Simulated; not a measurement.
# FH₆NSi₂Sn: trial inputs and their diagnosis

3 inputs were typed for FH₆NSi₂Sn. Each is run as it stands; the log then has to tell whether the result can be used.

Method: the settings change from run to run; program: unnamed code, Gaussian basis.

## (1) The molecule

An earlier PBE0-D4 in a triple-zeta def2 set relaxation fixed the geometry. Sn takes a core potential in def2 sets; no spin-orbit term is included.

SMILES `[F][Sn][N]([SiH3])[SiH3]`, 11 atoms, charge 0, spin multiplicity 1.

Atoms are counted from 1 here; the program's logs count them from 0.

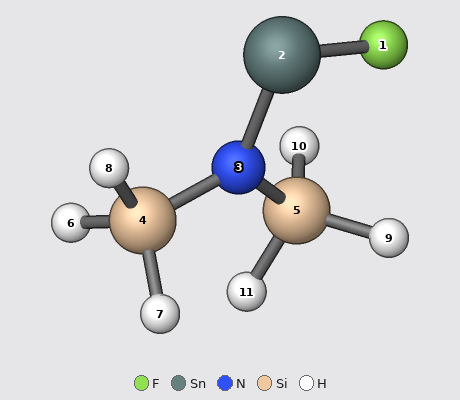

The structure; fluorine green, tin teal, nitrogen blue, silicon light orange, hydrogen white; atoms are numbered from 1 in the order of the file.

## (2) Try 1

in.yaml

```yaml
crystal:
  periodic: [false, false, false]
  atoms:
    - {symbol: F, position_ang: [-1.267211, 1.625220, 1.378248]}
    - {symbol: Sn, position_ang: [-1.317211, 1.575220, 1.328248]}
    - {symbol: N, position_ang: [-0.236681, 0.167136, 0.315174]}
    - {symbol: Si, position_ang: [-0.074772, -1.417134, 0.988447]}
    - {symbol: Si, position_ang: [0.520174, 0.543916, -1.212497]}
    - {symbol: H, position_ang: [-0.652539, -2.468674, 0.109187]}
    - {symbol: H, position_ang: [1.342543, -1.772725, 1.266672]}
    - {symbol: H, position_ang: [-0.823770, -1.420912, 2.281624]}
    - {symbol: H, position_ang: [1.533181, 1.619382, -1.078732]}
    - {symbol: H, position_ang: [-0.475079, 0.920443, -2.246117]}
    - {symbol: H, position_ang: [1.214493, -0.697929, -1.663374]}
basis:
  gaussian: {orbitals: STO-3G}
total_charge: -1
magnetization: {spin_polarized: true, initial_magnetization: 1}
hamiltonian: {xc: {name: r2SCAN0}, dispersion: d3bjatm}
scf: {lower_state_search: off}
```

Launch:

```
$ dft run in.yaml --threads 4 --pin off --events-out ev --progress --plain --max-ram 11315MiB
```

Log:

```text
Functional definition: r2SCAN0
  name "r2SCAN0"
  cite "Bursch, Neugebauer, Ehlert & Grimme, J. Chem. Phys. 156, 134105 (2022) doi:10.1063/5.0086040"
  cite "Furness, Kaplan, Ning, Perdew & Sun, J. Phys. Chem. Lett. 11, 8208 (2020) doi:10.1021/acs.jpclett.0c02405"
  cite "Furness, Kaplan, Ning, Perdew & Sun, J. Phys. Chem. Lett. 11, 9248 (2020) doi:10.1021/acs.jpclett.0c03077"
  parent r2scan
  parameter a = 0.25
  parameter k0 = 0.174
  parameter k1 = 0.065
  parameter a1 = 4.9479
  exchange = (1 - a)*r2scan_x(k0 = k0, k1 = k1, a1 = a1) + a*exact_x
  correlation = r2scan_c
these checks for a lower state are left out or cut short: stability, starts, cluster_reference, orbital_swaps, neighbouring_geometries, increment
783 factors; integrals over basis functions are off by at most 3.5e-5 eV
mean field evaluation 1: about -142085.6822 eV, gradient 2.7e2 eV
mean field evaluation 2: about -142223.6926 eV, gradient 4.7e1 eV
mean field evaluation 4: about -142226.6514 eV, gradient 2.4e1 eV
mean field evaluation 8: about -142236.8159 eV, gradient 5.3e0 eV
mean field evaluation 16: about -142238.1276 eV, gradient 2.6e-1 eV
a density is far from that of the atoms, so the factors are made again for it
843 factors; integrals over basis functions are off by at most 3.7e-5 eV
mean field evaluation 32: about -142238.2041 eV, gradient 2.5e-3 eV
mean field -142238.20411468 eV, -5227.1575886971 hartree, gradient 3.0e-6 eV, S^2 1.284615; 0 other end points of the search recorded, 0 dependent functions left out
reference -142238.20412166 eV, -5227.1575889535 hartree; 51, 50 occupied and 10, 11 virtual orbitals, 843 factors
Total energy: -142238.31871576 eV, -5227.1618002088 hartree
Checks for a lower state left out: stability, starts, cluster_reference, orbital_swaps, neighbouring_geometries, increment
```

Run time: 7 s. Hardware: 4 threads of Arm Neoverse V1, shared host; peak memory 0.3 GiB.

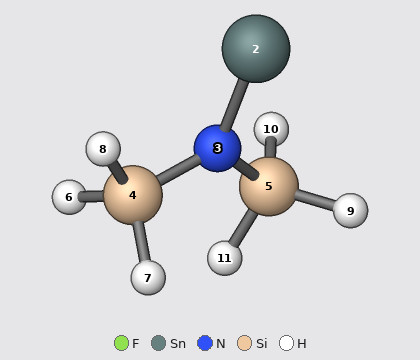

The geometry of this input.

**Diagnosis.** The run converged, but a converged run isn't a right one. One atom was put on top of another. The shortest distance is 0.09 Å (F1–Sn2), against 1.48 Å in the relaxed molecule. It also asks for charge -1 and multiplicity 2, another species or state than the molecule above. Its energy is no property of the relaxed molecule. To mend it, restore the atom's position, and set charge and spin to those of the species named.

## (3) Try 2

in.yaml

```yaml
crystal:
  periodic: [false, false, false]
  atoms:
    - {symbol: F, position_ang: [-2.123082, 6.367405, -0.149669]}
    - {symbol: Sn, position_ang: [-2.897864, 3.465483, 2.922145]}
    - {symbol: N, position_ang: [-0.520698, 0.367699, 0.693382]}
    - {symbol: Si, position_ang: [-0.164498, -3.117694, 2.174584]}
    - {symbol: Si, position_ang: [1.144383, 1.196616, -2.667494]}
    - {symbol: H, position_ang: [-1.435586, -5.431083, 0.240212]}
    - {symbol: H, position_ang: [2.953594, -3.899994, 2.786679]}
    - {symbol: H, position_ang: [-1.812294, -3.126006, 5.019572]}
    - {symbol: H, position_ang: [3.372999, 3.562640, -2.373211]}
    - {symbol: H, position_ang: [-1.045174, 2.024975, -4.941457]}
    - {symbol: H, position_ang: [2.671885, -1.535443, -3.659422]}
basis:
  gaussian: {orbitals: def2-SVP, nuclear_model: gaussian}
total_charge: -1
magnetization: {spin_polarized: true, initial_magnetization: 1}
hamiltonian: {xc: {name: PBE0-DH}}
```

Launched as before.

Log:

```text
Functional definition: PBE0-DH
  name "PBE0-DH"
  cite "Brémond & Adamo, J. Chem. Phys. 135, 024106 (2011) doi:10.1063/1.3604569"
  cite "Perdew, Burke & Ernzerhof, Phys. Rev. Lett. 77, 3865 (1996) doi:10.1103/PhysRevLett.77.3865"
  parameter a = 1/2
  parameter c = 1/8
  exchange = (1 - a)*pbe_x + a*exact_x
  correlation = (1 - c)*pbe_c + c*(mp2_os + mp2_ss)
1271 factors; integrals over basis functions are off by at most 1.3e-4 eV
mean field evaluation 1: about -25800.2959 eV, gradient 3.5e1 eV
mean field evaluation 2: about -25800.3017 eV, gradient 3.5e1 eV
mean field evaluation 4: about -25658.7376 eV, gradient 7.6e1 eV
mean field evaluation 8: about -25824.4310 eV, gradient 8.8e0 eV
mean field evaluation 16: about -25835.7413 eV, gradient 7.8e-1 eV
mean field evaluation 32: about -25835.8145 eV, gradient 1.6e-6 eV
mean field evaluation 64: about -25836.5547 eV, gradient 9.0e-1 eV
mean field evaluation 96: about -25836.6158 eV, gradient 9.8e-2 eV
mean field evaluation 128: about -25836.4280 eV, gradient 1.8e0 eV
mean field evaluation 160: about -25836.8541 eV, gradient 5.9e-1 eV
mean field evaluation 192: about -25836.1614 eV, gradient 1.6e0 eV
mean field evaluation 224: about -25836.5925 eV, gradient 4.3e-1 eV
mean field evaluation 256: about -25836.6988 eV, gradient 6.1e-1 eV
mean field evaluation 288: about -25836.7731 eV, gradient 3.9e-3 eV
Error: SIGTERM received: run cancelled behind 306 evaluations of the mean field
```

Run time: 91 s. Hardware: 4 threads of Arm Neoverse V1, shared host.

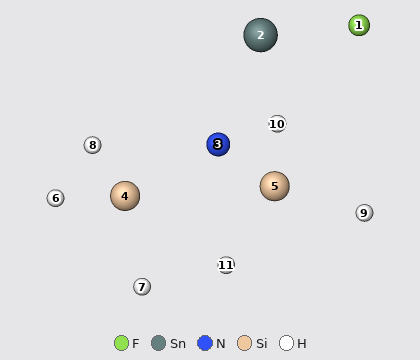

The geometry of this input.

Diagnosis: Time ran out. The geometry is stretched to more than twice its size. The shortest distance is 3.26 Å (Si5–H10), against 1.48 Å in the relaxed molecule. It also asks for charge -1 and multiplicity 2, another species or state than the molecule above. To mend it, use the relaxed coordinates, and set charge and spin to those of the species named.

## (4) Try 3

in.yaml

```yaml
crystal:
  periodic: [false, false, false]
  atoms:
    - {symbol: F, position_ang: [-0.965037, 2.894275, -0.068032]}
    - {symbol: Sn, position_ang: [-1.317211, 1.575220, 1.328248]}
    - {symbol: N, position_ang: [-0.236681, 0.167136, 0.315174]}
    - {symbol: Si, position_ang: [-0.074772, -1.417134, 0.988447]}
    - {symbol: Si, position_ang: [0.520174, 0.543916, -1.212497]}
    - {symbol: H, position_ang: [-0.652539, -2.468674, 0.109187]}
    - {symbol: H, position_ang: [1.342543, -1.772725, 1.266672]}
    - {symbol: H, position_ang: [-0.823770, -1.420912, 2.281624]}
    - {symbol: H, position_ang: [1.533181, 1.619382, -1.078732]}
    - {symbol: H, position_ang: [-0.475079, 0.920443, -2.246117]}
    - {symbol: H, position_ang: [1.214493, -0.697929, -1.663374]}
basis:
  gaussian: {orbitals: def2-SVP}
magnetization: {spin_polarized: true, initial_magnetization: 6}
hamiltonian: {xc: {name: PBEsol}, dispersion: d4}
```

Launched as before.

Log:

```text
Functional definition: PBEsol
  name "PBEsol"
  cite "Perdew et al., Phys. Rev. Lett. 100, 136406 (2008) doi:10.1103/PhysRevLett.100.136406"
  cite "Perdew, Burke & Ernzerhof, Phys. Rev. Lett. 77, 3865 (1996) doi:10.1103/PhysRevLett.77.3865"
  parent pbesol
  exchange = pbesol_x
  correlation = pbesol_c
1351 factors; their error is unknown
mean field evaluation 1: about -25799.4052 eV, gradient 4.3e1 eV
mean field evaluation 2: about -25735.9240 eV, gradient 1.1e2 eV
mean field evaluation 4: about -25750.8992 eV, gradient 8.8e1 eV
mean field evaluation 8: about -25807.0596 eV, gradient 6.9e0 eV
mean field evaluation 16: about -25807.2596 eV, gradient 1.2e-1 eV
mean field evaluation 32: about -25805.9432 eV, gradient 9.5e0 eV
mean field evaluation 64: about -25806.9254 eV, gradient 4.7e0 eV
mean field evaluation 96: about -25805.4958 eV, gradient 7.9e-1 eV
mean field evaluation 128: about -25807.1743 eV, gradient 2.5e-4 eV
mean field -25807.25976208 eV, -948.3993034675 hartree, gradient 2.8e-6 eV, S^2 12.005238; 10 other end points of the search recorded, 0 dependent functions left out
reference -25807.25980894 eV, -948.3993051894 hartree; 39, 33 occupied and 81, 87 virtual orbitals, 1351 factors
Total energy: -25807.38134218 eV, -948.4037714536 hartree
```

Wall time 26 s (4 threads of Arm Neoverse V1, shared host); peak memory 0.35 GiB.

Diagnosis: The run converged, but a converged run isn't a right one. The spin is set far too high for this molecule. It asks for 6 unpaired electrons; the ground state has 0. Its energy belongs to an excited spin state, not the ground state. Cure: set initial_magnetization back to that of the ground state.

## (5) Summary

| try | level | ended | cause | time |
| --- | --- | --- | --- | --- |
| 1 | r2SCAN0/STO-3G | converged | one atom was put on top of another | 7 s |
| 2 | PBE0-DH/def2-SVP | timeout | the geometry is stretched to more than twice its size | 91 s |
| 3 | PBEsol/def2-SVP | converged | the spin is set far too high for this molecule | 26 s |

In words: 2 converged, 1 timeout. The dangerous case is the input that converges on a wrong geometry, charge, spin, basis or grid: often only a look at the input shows it.
